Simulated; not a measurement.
# Cl3HSeTi: a spread of methods and bases, part 2 of 2

Gaussian basis; the settings change from run to run. Earlier steps stand in the parts before.

## Step 7: r2SCAN50/6-31G

This run has a grid of angular degree 23, a point charge of 0.50 e beside it, high accuracy, the search for lower states set to light.

in.yaml reads:

```yaml
crystal:
  periodic: [false, false, false]
  atoms:
    - {symbol: Cl, position_ang: [-1.015655, -1.257654, 1.598620]}
    - {symbol: Ti, position_ang: [0.258862, -0.455098, 0.034670]}
    - {symbol: Cl, position_ang: [2.353047, -0.858389, 0.383273]}
    - {symbol: Cl, position_ang: [-0.417589, -1.185031, -1.895196]}
    - {symbol: Se, position_ang: [0.135835, 1.931754, 0.062970]}
    - {symbol: H, position_ang: [-1.314489, 1.824429, -0.184348]}
basis:
  gaussian: {orbitals: 6-31G, final_grid: {core_spheres: 8, valence_spheres: 7, degree: 23}, point_charges: [{charge: 0.50, position_ang: [6.417, 0.847, 0.260]}]}
hamiltonian: {xc: {name: r2SCAN50}}
accuracy: high
scf: {lower_state_search: light}
```

On the command line:

```bash
$ dft run in.yaml --threads 4 --pin off --events-out ev --progress --plain --max-ram 11315MiB
```

The log of the run:

```text
Functional definition: r2SCAN50
  name "r2SCAN50"
  cite "Bursch, Neugebauer, Ehlert & Grimme, J. Chem. Phys. 156, 134105 (2022) doi:10.1063/5.0086040"
  cite "Furness, Kaplan, Ning, Perdew & Sun, J. Phys. Chem. Lett. 11, 8208 (2020) doi:10.1021/acs.jpclett.0c02405"
  cite "Furness, Kaplan, Ning, Perdew & Sun, J. Phys. Chem. Lett. 11, 9248 (2020) doi:10.1021/acs.jpclett.0c03077"
  parent r2scan
  parameter a = 0.5
  parameter k0 = 0.174
  parameter k1 = 0.065
  parameter a1 = 4.9479
  exchange = (1 - a)*r2scan_x(k0 = k0, k1 = k1, a1 = a1) + a*exact_x
  correlation = r2scan_c
2136 factors; integrals over basis functions are off by at most 7.5e-9 eV
mean field evaluation 1: about -126027.3822 eV, gradient 4.5e1 eV
mean field evaluation 2: about -125781.7595 eV, gradient 3.9e2 eV
mean field evaluation 4: about -126033.2429 eV, gradient 2.6e1 eV
mean field evaluation 8: about -126034.9664 eV, gradient 8.9e-1 eV
mean field evaluation 16: about -126034.9697 eV, gradient 1.1e-3 eV
mean field -126034.96968017 eV, -4631.6997061753 hartree, gradient 9.7e-8 eV, S^2 0.000000; 0 other end points of the search recorded, 0 dependent functions left out
reference -126034.96968116 eV, -4631.6997062118 hartree; 54, 54 occupied and 45, 45 virtual orbitals, 2136 factors
Total energy: -126034.96968116 eV, -4631.6997062118 hartree
```

Wall time 4.1 s (4 threads of Arm Neoverse V1, shared host); peak memory 0.44 GiB.

## Step 8: B2PLYP/cc-pVTZ

Options: coordinates scaled by 0.92, the search for lower states set to full.

in.yaml reads:

```yaml
crystal:
  periodic: [false, false, false]
  atoms:
    - {symbol: Cl, position_ang: [-0.934403, -1.157041, 1.470730]}
    - {symbol: Ti, position_ang: [0.238153, -0.418691, 0.031897]}
    - {symbol: Cl, position_ang: [2.164803, -0.789718, 0.352611]}
    - {symbol: Cl, position_ang: [-0.384182, -1.090229, -1.743581]}
    - {symbol: Se, position_ang: [0.124968, 1.777214, 0.057933]}
    - {symbol: H, position_ang: [-1.209330, 1.678474, -0.169600]}
basis:
  gaussian: {orbitals: cc-pVTZ}
hamiltonian: {xc: {name: B2PLYP}}
scf: {lower_state_search: full}
output: {forces: true}
```

Launched as before.

The log of the run:

```text
Functional definition: B2PLYP
  name "B2PLYP"
  cite "Grimme, J. Chem. Phys. 124, 034108 (2006) doi:10.1063/1.2148954"
  cite "Becke, Phys. Rev. A 38, 3098 (1988) doi:10.1103/PhysRevA.38.3098"
  cite "Lee, Yang & Parr, Phys. Rev. B 37, 785 (1988) doi:10.1103/PhysRevB.37.785"
  parameter a = 0.53
  parameter c = 0.27
  exchange = (1 - a)*b88_x + a*exact_x
  correlation = (1 - c)*lyp_c + c*(mp2_os + mp2_ss)
1499 factors; integrals over basis functions are off by at most 9.6e-4 eV
mean field evaluation 1: about -126019.3976 eV, gradient 1.9e1 eV
mean field evaluation 2: about -126019.4645 eV, gradient 1.9e1 eV
mean field evaluation 4: about -126020.1818 eV, gradient 9.4e0 eV
mean field evaluation 8: about -126020.3707 eV, gradient 2.8e-1 eV
mean field evaluation 16: about -126020.3713 eV, gradient 4.9e-4 eV
mean field evaluation 32: about -126020.3159 eV, gradient 7.5e-1 eV
mean field evaluation 64: about -126020.3713 eV, gradient 4.8e-3 eV
mean field evaluation 96: about -126020.3713 eV, gradient 1.8e-5 eV
mean field -126020.37133175 eV, -4631.1632267663 hartree, gradient 4.8e-6 eV, S^2 0.000000; 3 other end points of the search recorded, 0 dependent functions left out
29 core orbitals not correlated: weight in the atoms' cores, before any rotation towards them, 1.000 or more for the frozen orbitals, at most 0.000 for the correlated occupied ones
reference -126020.37151227 eV, -4631.1632334002 hartree; 25, 25 occupied and 173, 173 virtual orbitals, 1499 factors
second order -43.39062027 eV of doubles, -0.00000000 eV of singles
the calculation of the forces begins
Total energy: -126032.08697974 eV, -4631.5937688888 hartree
Atom 0 at    -0.934403    -1.157041     1.470730 Å, force    -3.083432    -2.004062     3.824344 eV/Å
Atom 1 at     0.238153    -0.418691     0.031897 Å, force    -0.156432     0.681098    -0.013250 eV/Å
Atom 2 at     2.164803    -0.789718     0.352611 Å, force     5.126374    -1.046463     0.853625 eV/Å
Atom 3 at    -0.384182    -1.090229    -1.743581 Å, force    -1.623434    -1.825736    -4.707009 eV/Å
Atom 4 at     0.124968     1.777214     0.057933 Å, force     2.915070     4.349440     0.582862 eV/Å
Atom 5 at    -1.209330     1.678474    -0.169600 Å, force    -3.178146    -0.154276    -0.540571 eV/Å
Dipole moment:    -0.067987     0.055241    -0.009979 e Å
```

It took 41 s on 4 threads of Arm Neoverse V1, shared host; peak memory 0.89 GiB.

Largest force 5.306 eV/Å, dipole 0.42 D.

## Step 9: HSE06/def2-TZVPP

Options: atoms shaken by 0.15 Å, a point charge of 0.50 e beside it.

in.yaml reads:

```yaml
crystal:
  periodic: [false, false, false]
  atoms:
    - {symbol: Cl, position_ang: [-0.868889, -1.041276, 1.531620]}
    - {symbol: Ti, position_ang: [0.198067, -0.669067, -0.136048]}
    - {symbol: Cl, position_ang: [2.217723, -0.682414, 0.553010]}
    - {symbol: Cl, position_ang: [-0.634550, -1.170474, -1.638318]}
    - {symbol: Se, position_ang: [-0.029143, 1.568030, 0.090583]}
    - {symbol: H, position_ang: [-1.478716, 1.985540, -0.043350]}
basis:
  gaussian: {orbitals: def2-TZVPP, point_charges: [{charge: 0.50, position_ang: [5.517, -0.829, 0.671]}]}
hamiltonian: {xc: {name: HSE06}}
```

Launched as before.

The log of the run:

```text
Functional definition: HSE06
  name "HSE06"
  cite "Heyd, Scuseria & Ernzerhof, J. Chem. Phys. 118, 8207 (2003) doi:10.1063/1.1564060"
  cite "Krukau, Vydrov, Izmaylov & Scuseria, J. Chem. Phys. 125, 224106 (2006) doi:10.1063/1.2404663"
  cite "Heyd & Scuseria, J. Chem. Phys. 120, 7274 (2004) doi:10.1063/1.1668634"
  cite "Ernzerhof & Perdew, J. Chem. Phys. 109, 3313 (1998) doi:10.1063/1.476928"
  cite "Perdew, Burke & Ernzerhof, Phys. Rev. Lett. 77, 3865 (1996) doi:10.1103/PhysRevLett.77.3865"
  parent pbe
  parameter a = 0.25
  parameter omega = 0.11/bohr
  # The whole range is PBE's own exchange, as in plane waves. The composition of these papers is wPBEh.
  exchange = pbe_x - a*pbe_x_sr(omega) + a*exact_x_sr(omega)
  correlation = pbe_c
1958 factors; their error is unknown
92 factors; integrals over basis functions are off by at most 3.8e-7 eV
mean field evaluation 1: about -126020.9063 eV, gradient 5.6e1 eV
mean field evaluation 2: about -125995.4176 eV, gradient 1.2e2 eV
mean field evaluation 4: about -126026.7578 eV, gradient 7.9e0 eV
mean field evaluation 8: about -126026.9033 eV, gradient 1.9e-1 eV
mean field evaluation 16: about -126027.5338 eV, gradient 7.1e-4 eV
mean field -126027.53384086 eV, -4631.4264441210 hartree, gradient 7.1e-5 eV, S^2 0.000000; 0 other end points of the search recorded, 0 dependent functions left out
reference -126027.53388370 eV, -4631.4264456952 hartree; 54, 54 occupied and 198, 198 virtual orbitals, 1958 factors
Total energy: -126027.53388370 eV, -4631.4264456952 hartree
```

Wall time 7 s (4 threads of Arm Neoverse V1, shared host); peak memory 0.99 GiB.

## Step 10: PBE/def2-mTZVP

Set apart from the defaults: charge -1, multiplicity 2, density fitting with def2-universal-jkfit, a point charge of -1.00 e beside it.

in.yaml reads:

```yaml
crystal:
  periodic: [false, false, false]
  atoms:
    - {symbol: Cl, position_ang: [-1.015655, -1.257654, 1.598620]}
    - {symbol: Ti, position_ang: [0.258862, -0.455098, 0.034670]}
    - {symbol: Cl, position_ang: [2.353047, -0.858389, 0.383273]}
    - {symbol: Cl, position_ang: [-0.417589, -1.185031, -1.895196]}
    - {symbol: Se, position_ang: [0.135835, 1.931754, 0.062970]}
    - {symbol: H, position_ang: [-1.314489, 1.824429, -0.184348]}
basis:
  gaussian: {orbitals: def2-mTZVP, fitting: {mean_field: def2-universal-jkfit}, point_charges: [{charge: -1.00, position_ang: [6.309, -0.205, 0.063]}]}
total_charge: -1
magnetization: {spin_polarized: true, initial_magnetization: 1}
hamiltonian: {xc: {name: PBE}}
output: {forces: true}
```

Launched as before.

The log of the run:

```text
Functional definition: PBE
  name "PBE"
  cite "Perdew, Burke & Ernzerhof, Phys. Rev. Lett. 77, 3865 (1996) doi:10.1103/PhysRevLett.77.3865"
  parent pbe
  parameter kappa = 0.804
  parameter beta = 0.06672455060314922
  exchange = pbe_x(kappa = kappa, mu = beta*pi^2/3)
  correlation = pbe_c(beta = beta)
932 factors; integrals over basis functions are off by at most 5.0e-1 eV
mean field evaluation 1: about -126022.6668 eV, gradient 2.5e1 eV
mean field evaluation 2: about -125996.7993 eV, gradient 6.8e1 eV
mean field evaluation 4: about -126022.5390 eV, gradient 2.6e1 eV
mean field evaluation 8: about -126025.2267 eV, gradient 2.1e-2 eV
mean field evaluation 16: about -126025.2267 eV, gradient 9.8e-6 eV
mean field evaluation 32: about -126024.6834 eV, gradient 5.1e0 eV
mean field -126025.22666303 eV, -4631.3416568998 hartree, gradient 9.8e-6 eV, S^2 0.754142; 10 other end points of the search recorded, 0 dependent functions left out
the calculation of the forces begins
reference -126025.22670759 eV, -4631.3416585373 hartree; 55, 54 occupied and 83, 84 virtual orbitals, 932 factors
Total energy: -126025.22670759 eV, -4631.3416585373 hartree
Atom 0 at    -1.015655    -1.257654     1.598620 Å, force    -1.289818    -0.820125     1.673793 eV/Å
Atom 1 at     0.258862    -0.455098     0.034670 Å, force     0.512631     0.758610     0.036159 eV/Å
Atom 2 at     2.353047    -0.858389     0.383273 Å, force     1.513268    -0.461768     0.300883 eV/Å
Atom 3 at    -0.417589    -1.185031    -1.895196 Å, force    -0.659792    -0.722985    -1.977372 eV/Å
Atom 4 at     0.135835     1.931754     0.062970 Å, force     0.292170     0.956421     0.068842 eV/Å
Atom 5 at    -1.314489     1.824429    -0.184348 Å, force    -0.704100     0.278152    -0.098200 eV/Å
Dipole moment:     0.318383     0.197661     0.008972 e Å
```

It took 12 s on 4 threads of Arm Neoverse V1, shared host; peak memory 0.29 GiB.

Largest force 2.267 eV/Å, ⟨S²⟩ 0.754.

## Step 11: The runs in one table

```csv
level,charge,multiplicity,geometry,functions,energy (eV),time
SPW92/cc-pVTZ,0,1,relaxed,227,-125789.943,2.4 s
PBE0-DH/def2-mTZVP,0,1,relaxed,138,-126024.470,12 s
r2SCAN/cc-pVTZ,0,1,relaxed,227,-126056.364,25 s
B2GP-PLYP/pcseg-2,-1,2,shaken,215,-126025.143,92 s
B3LYP/6-31G,0,1,relaxed,99,-126044.629,6 s
r2SCAN50/6-31G,0,1,"relaxed, point charge",99,-126034.970,4.1 s
B2PLYP/cc-pVTZ,0,1,scaled,227,-126032.087,41 s
HSE06/def2-TZVPP,0,1,"shaken, point charge",252,-126027.534,7 s
PBE/def2-mTZVP,-1,2,"relaxed, point charge",138,-126025.227,12 s
```

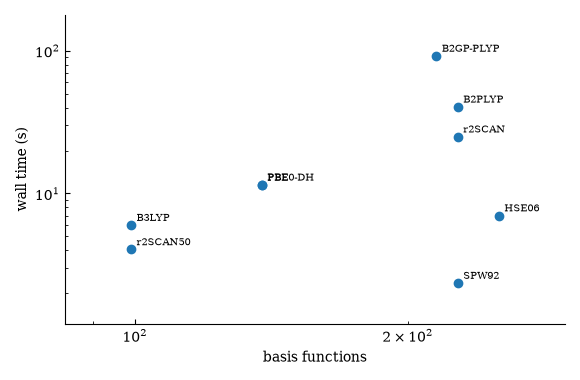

Wall time against the number of basis functions (shared host).

## Step 12: Results

This closing draws on all 2 parts.

```
                                         quantity                    value
                                             runs                        9
                                         quickest     SPW92/cc-pVTZ, 2.4 s
                                          slowest  B2GP-PLYP/pcseg-2, 92 s
spread of total energies, same state and geometry                 266.4 eV
                  dipole, same state and geometry           0.83 to 1.24 D
```

**Reading.** B2GP-PLYP/pcseg-2 took 39 times as long as SPW92/cc-pVTZ. The jobs differ in tasks and options as well as level. The totals spread over 266 eV; they can't be compared across methods or bases. At the PBE0-D4/def2-TZVP geometry and in the same state, the sound runs without point charges leave forces up to 0.76 eV/Å (B3LYP/6-31G), against 5.3 eV/Å where the atoms were moved. At that geometry and state the dipole changes by 50 % between the lowest and highest value.
